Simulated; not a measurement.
What is the Fermi surface of SbPb₃ (space group P-6m2, No. 187)?

Input file:

```yaml
crystal:
  lattice:
    - [3.46095033, 0.0, 0.0]
    - [-1.73047516, 2.99727091, 0.0]
    - [0.0, 0.0, 11.754285]
  atoms:
    - { symbol: Sb, position: [0.0, 0.0, 0.5] }
    - { symbol: Pb, position: [0.0, 0.0, 0.0] }
    - { symbol: Pb, position: [0.66666667, 0.33333333, 0.745946] }
    - { symbol: Pb, position: [0.66666667, 0.33333333, 0.254054] }
basis:
  ecutwfc: 420
kpoints:
  mp_grid: { grid: [18, 18, 4] }
hamiltonian:
  xc: lda
  pseudopotentials: { kind: paw_fr }
scf:
  occupations: { method: gaussian, width: 0.05 }
output:
  forces: true
  eigenvalues: true
  eigenstates:
    nscf_kmesh: { grid: [24, 24, 8] }
    top_band: c12
    de_dk: true
    localisation: true
  stress: true
checkpoint:
  write: ck
  compress: false
  write_wavefunctions: false
  write_every: 100000
magnetization:
  noncollinear: true
  spin_orbit: true
```

Command:

```sh
dft run input.yaml --threads 1 --pin off --max-ram 3072MiB --backend cpu --events-out ev --progress --plain --runs-dir out
```

These are results of an electronic-structure code, DFT LDA, spin-orbit coupling, plane waves, PAW; levels and slopes on a dense k mesh at the converged density, not measurements. Non-magnetic. The levels come from a k mesh of 24×24×8 points. Unrelaxed database geometry (residual pressure −3 GPa). The cell comes from a database of computed structures, not from a measurement.

Twelve bands cross the Fermi level. The density of states at the Fermi level is 1.9 states/eV per primitive cell. The intraband plasma frequencies along the cartesian axes x, y and z of the cell as given are 7.0, 7.0 and 3.0 eV.

Band 53: one open hole tube parallel to Γ–A.
Band 54: one open hole tube parallel to Γ–A.
Band 55: one open hole tube parallel to Γ–A; mean Fermi speed 13 × 10⁵ m/s; weight Pb (87 %) and Sb (13 %).
Band 56: one open hole tube parallel to Γ–A; mean Fermi speed 13 × 10⁵ m/s.
Band 57: three hole pockets centred at L, no more than about three mesh steps wide (each 0.12 % of the zone) and one open hole tube parallel to Γ–A; mean Fermi speed 10 × 10⁵ m/s; weight Pb (71 %) and Sb (29 %).
Band 58: three hole pockets centred at L (each 0.33 % of the zone) and one open hole tube parallel to Γ–A; mean Fermi speed 9.3 × 10⁵ m/s; weight Pb (70 %) and Sb (30 %).
Band 59: two open electron tubes parallel to Γ–A and specks under 0.04 % of the zone, which the mesh doesn't resolve and which may come from the interpolation; weight Pb (59 %) and Sb (41 %).
Band 60: two open electron tubes parallel to Γ–A and specks under 0.04 % of the zone, which the mesh doesn't resolve and which may come from the interpolation.
Band 61: two open electron tubes parallel to Γ–A; mean Fermi speed 8.5 × 10⁵ m/s; weight Pb (86 %) and Sb (14 %).
Band 62: two open electron tubes parallel to Γ–A; weight Pb (87 %) and Sb (13 %).
Band 63: two open electron tubes parallel to Γ–A; mean Fermi speed 5.4 × 10⁵ m/s.
Band 64: two electron pockets centred at H, no more than about three mesh steps wide (each 0.13 % of the zone); mean Fermi speed 6.8 × 10⁵ m/s.
A pocket cut by a face of the zone is counted once with the part on the opposite face.
Weights are shares of the states' density in the atoms' Voronoi cells.
The shape of the surface of band 59, band 60 and band 63 changes its kind within 0.04 eV of this level, so small parts may appear, vanish, join or separate.

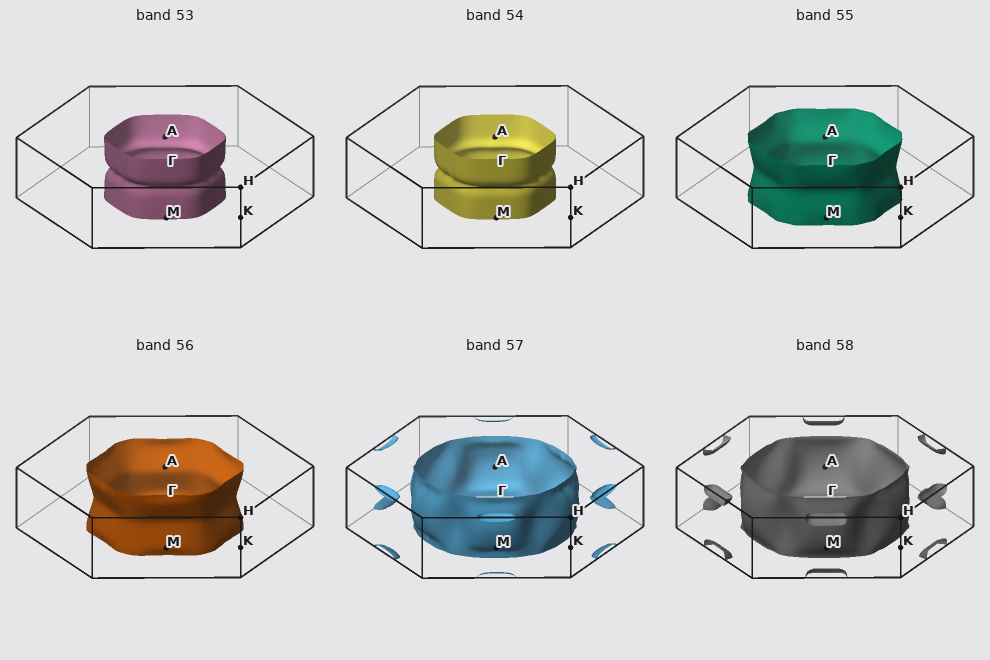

Each panel holds one band. The brighter face of a sheet looks towards empty states. Only the first six of 12 bands are drawn.

Necks and pockets thinner than about two mesh steps aren't resolved, so separate pockets may in truth be joined.

Timing: the run behind this (4 atoms in its input) took 36 min of wall time on one thread of Arm Neoverse N1, with a peak memory of 2.2 GiB. The host was shared with other jobs. The program was a development build.
